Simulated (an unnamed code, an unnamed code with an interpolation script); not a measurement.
# From a coarse GW mesh to bands everywhere: KSnSb (P6_3mc), part 3 of 3

G0W0 gives levels on a mesh alone; what do the bands of KSnSb (P6_3mc) look like between the points?

unnamed code; LDA, Wannier functions and G0W0, plane waves, PAW. Known limits of the many-body steps: not at the basis limit; no spin-orbit coupling; coarse k mesh.

So far. Step 4 (G0W0 at every point of the mesh: 6×6×2 mesh, 724 empty …): The gap on the mesh goes from 0.36 eV to 0.54 eV, a correction of +0.19 eV. Between the two edge states, bare exchange in place of the xc potential would open the gap by 2.54 eV, and correlation takes back 2.36 eV. The start differs from the 0.27 eV found before because this mesh misses an edge. Step 6 (LDA+SOC bands, for comparison): The gap stands −0.10 eV against LDA.

## (7) HSE06 bands, for comparison

This step: DFT, HSE06, plane waves, PAW; PAW set soft_1.

Input file input.yaml:

```yaml
crystal:
  lattice:
    - [4.35, 0.0, 0.0]
    - [-2.175, 3.7672105065, 0.0]
    - [0.0, 0.0, 13.141]
  atoms:
    - { symbol: K, position: [0.3333333333, 0.6666666667, 0.7018] }
    - { symbol: K, position: [0.6666666667, 0.3333333333, 0.2018] }
    - { symbol: Sn, position: [0.0, 0.0, 0.0] }
    - { symbol: Sn, position: [0.0, 0.0, 0.5] }
    - { symbol: Sb, position: [0.3333333333, 0.6666666667, 0.3923] }
    - { symbol: Sb, position: [0.6666666667, 0.3333333333, 0.8923] }
kpoints:
  mp_grid: { grid: [6, 6, 2] }
  band_path:
    path:
      - [[0.0, 0.0, 0.0], [0.5, 0.0, 0.0], [0.33333333, 0.33333333, 0.0], [0.0, 0.0, 0.0], [0.0, 0.0, 0.5], [0.5, 0.0, 0.5], [0.33333333, 0.33333333, 0.5], [0.0, 0.0, 0.5]]
      - [[0.5, 0.0, 0.5], [0.5, 0.0, 0.0]]
      - [[0.33333333, 0.33333333, 0.5], [0.33333333, 0.33333333, 0.0]]
    npoints: 10
hamiltonian:
  xc: hse06
  pseudopotentials: { kind: paw, paw: { folder: soft_1 } }
scf:
  occupations: { method: fixed }
  n_extra_bands: 6
output:
  eigenvalues: true
  write_density: true
  write_potential: true
  elf: true
  volumetric_format: npy
```

Run with:

```bash
$ dft run input.yaml --threads 2 --pin off --max-ram 92160MiB --backend cuda --events-out ev --progress --plain --runs-dir out --devices 1 --max-vram 13GiB
```

Numbers of over 12 decimals in the logs are rounded to 6 here.

Output:

```text
[...]
GPUs: using 1 of 1 available (devices: 1).
[...]
davidson cushion auto → on  (no smearing: the cushion is to keep the highest requested band from converging to the state above it; pin scf.eigensolver.cushion to override)
[...]
GPU FFT provider: cuFFT
GPU libraries: cuBLAS 13.8.2, cuFFT 12.4.0, cuSOLVER 12.3.4
Crystal: 6 atoms, lattice volume = 215.346 Å³
Basis set: ecut = 420 eV, 4225 PW (Γ)
Bands: 44, of which v1, the nominal top of the filled ones, is band 38 counted from 1 (37 counted from 0)
Symmetry: 12 space group operations
[...]
k-points: 14 of 72
[...]
GPU buffer pool allocated for 81000 grid points (all kernels)
[...]
SCF iter   1: F=—  HF=-28096.654229 eV  |F-HF|=—  |Δ(HF+E_count)|=         —  Δρ=2.85e-2  dr2=4.53e0  ethr=1.00e-1  ⟨swp⟩=6.3  Hψ=1787  notcnv=0
[...]
SCF iter   7: F=-28095.302816 eV  HF=-28095.302815 eV  |F-HF|=6.16e-7  |Δ(HF+E_count)|=   3.57e-5  Δρ=7.69e-5  dr2=1.09e-5  ethr=2.67e-7  ⟨swp⟩=3.9  Hψ=1550  notcnv=0
SCF 1 stopped early in 7 iterations: F = -28095.302816 eV  dr2 = 1.09e-5
[...]
GPU FFT provider: cuFFT
GPU libraries: cuBLAS 13.8.2, cuFFT 12.4.0, cuSOLVER 12.3.4
[...]
GPU buffer pool allocated for 81000 grid points (all kernels)
[...]
GPU FFT provider: cuFFT
GPU libraries: cuBLAS 13.8.2, cuFFT 12.4.0, cuSOLVER 12.3.4
GPU buffer pool allocated for 81000 grid points (all kernels)
[...]
Frozen-core exchange: fock
SCF iter   1: F=—  HF=-28114.051743 eV  |F-HF|=—  |Δ(HF+E_count)|=         —  Δρ=3.18e-5  dr2=4.39e-6  ethr=4.72e-7  ⟨swp⟩=3.1  Hψ=1472  notcnv=0
[...]
SCF iter   4: F=-28114.051744 eV  HF=-28114.051744 eV  |F-HF|=5.90e-9  |Δ(HF+E_count)|=   2.15e-8  Δρ=1.96e-6  dr2=1.07e-8  ethr=1.01e-11  ⟨swp⟩=3.1  Hψ=3019  notcnv=0
SCF 3 converged in 4 iterations: F = -28114.051744 eV  dr2 = 1.07e-8
hybrid outer 2: dexx = +1.394e-6 eV, tail = 5.22e-8 eV, Δε = 1.43e-3 eV (about 5.56e-5 eV left of the loop's levels)
the search or the solves at the SCF's close seem to have found levels that the self-consistency loop had missed (the run counts 2). By its estimate they hold under 1e-12 electrons; where the run keeps them, the occupations were computed again with them
[...]
hybrid SCF converged: 2 outer / 10 inner (+7 warm-up), last move |dexx| = 1.39e-6 eV, tail = 5.22e-8 eV
Stability not checked: this state was not tested for a lower state beside it, because the functional holds exact exchange (a hybrid, or Hartree-Fock), whose exchange loop this test does not read (fock_operator; see scf.lower_state_search)
Free energy (F): -28114.051744 eV
Frozen-core exchange: fock
[...]
Internal energy: -28114.051744 eV  (E = F + TS)
E sigma→0 (E₀):  -28114.051744 eV
Fermi energy:    6.534166 eV
[...]
--- Band table (eV; the first three rows and the last of 14) ---
  k-point 0: bands = [... 34 lower, 5.8520, 5.9186, 5.9186, 6.5342, 7.4208, 8.0706, 9.4055, 9.4055, ... 2 higher]
  k-point 1: bands = [... 34 lower, 5.8846, 5.8846, 5.8846, 5.8846, 7.9218, 7.9218, 9.5315, 9.5315, ... 2 higher]
  k-point 2: bands = [... 34 lower, 5.0688, 5.3631, 5.4079, 6.3174, 8.1477, 8.5188, 9.2919, 9.8495, ... 2 higher]
  k-point 13: bands = [... 34 lower, 4.0973, 4.0973, 4.6293, 4.6293, 8.0557, 8.0557, 9.7214, 9.7214, ... 2 higher]
```

Run time: 5.5 min. Hardware: 1 × NVIDIA H100 80GB HBM3 (shared by 6 runs) with 2 threads of AMD EPYC 7R13 (Zen 3), shared host; peak memory 1.7 GiB.

This step gave:

```
filled bands         : 38
gap                  : 0.8420 eV
valence top at       : k = (0.050, 0.000, 0.000)
conduction bottom at : k = (0.350, 0.000, 0.000)
least direct gap     : 0.8866 eV
```

The gap stands +0.57 eV against LDA, and the conduction bottom moves to (0.350, 0.000, 0.000).

The electronic bands at the labelled points (eV, zero at the top of the highest nominally filled band):

```csv
point,band 35,band 36,band 37,band 38,band 39,band 40,band 41,band 42
Γ,-0.69,-0.62,-0.62,0.00,0.88,1.53,2.87,2.87
M,-2.16,-2.11,-1.74,-1.71,1.19,1.48,1.92,2.61
K,-2.45,-2.45,-1.97,-1.84,1.60,1.60,2.74,3.34
Γ,-0.69,-0.62,-0.62,0.00,0.88,1.53,2.87,2.87
A,-0.65,-0.65,-0.65,-0.65,1.38,1.38,2.99,2.99
L,-2.14,-2.14,-1.74,-1.74,1.38,1.38,2.26,2.26
H,-2.44,-2.44,-1.91,-1.91,1.52,1.52,3.18,3.18
A,-0.65,-0.65,-0.65,-0.65,1.38,1.38,2.99,2.99
jump to L,-2.14,-2.14,-1.74,-1.74,1.38,1.38,2.26,2.26
M,-2.16,-2.11,-1.74,-1.71,1.19,1.48,1.92,2.61
jump to H,-2.44,-2.44,-1.91,-1.91,1.52,1.52,3.18,3.18
K,-2.45,-2.45,-1.97,-1.84,1.60,1.60,2.74,3.34
```

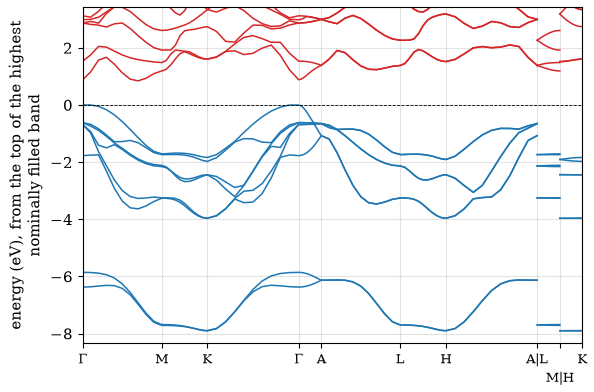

Electronic bands along the path; lines of filled and empty bands in two colours.

## (8) Results

```json
{
  "LDA gap": "0.27 eV",
  "G0W0 gap over the zone": "0.46 eV, indirect",
  "least direct G0W0 gap, in the model": "0.54 eV",
  "with the spin-orbit change": "0.36 eV",
  "GW settings": "6×6×2 mesh, 724 empty bands, screening to 130 eV, PAW set soft_1 files",
  "known limits": "not at the basis limit; no spin-orbit coupling; coarse k mesh"
}
```

**Reading.** The Wannier model follows the LDA bands to 1 meV r.m.s. near the gap. The G0W0 gap over the zone is 0.46 eV, indirect, from k = (0.018, 0.036, 0.000) to Γ; on the mesh alone it is 0.54 eV, and a rigid shift of the LDA bands would give 0.46 eV. The valence width in the model goes from 3.61 eV to 3.80 eV. At the band edge the lightest electron mass is 0.075 m_e at the start and 0.071 m_e in G0W0; the G0W0 masses rest on corrections from the 6×6×2 mesh alone and are rough. LDA+SOC gives a gap of 0.17 eV on the same path, a spin-orbit change of −0.10 eV that would bring the G0W0 gap to 0.36 eV. HSE06 gives a gap of 0.84 eV on the same path. Bands and cutoff are finite, so the gap is not at the basis limit. The miss can reach some tenths of an eV and take either sign; the mesh is an error of its own. Above the frozen window of the model the interpolated levels need not meet the computed ones, even at points of the mesh. The 6×6×2 mesh is coarse for this cell (its supercell is 26 Å along the shortest edge). The RPA ε∞ on it, from the LDA start, is 18.10 and 27.50; such meshes misread the long-range screening, most where the gap is narrow.

[Paths, hosts, dates, memory and timing lines, banners, echoed tables and standing remarks are left out of the program output.]

[Logs are printed without paths, hosts, clocks, repeated set-up lines and the standing remarks that a program may print on its own settings, such as how far it seeks lower states.]

[Runs of the session that timed out or met a known fault of the program may be left out.]

[Hosts, paths, dates, database ids (printed as entryN), source tags and the programs' standing remarks are cut or masked in the printed files.]
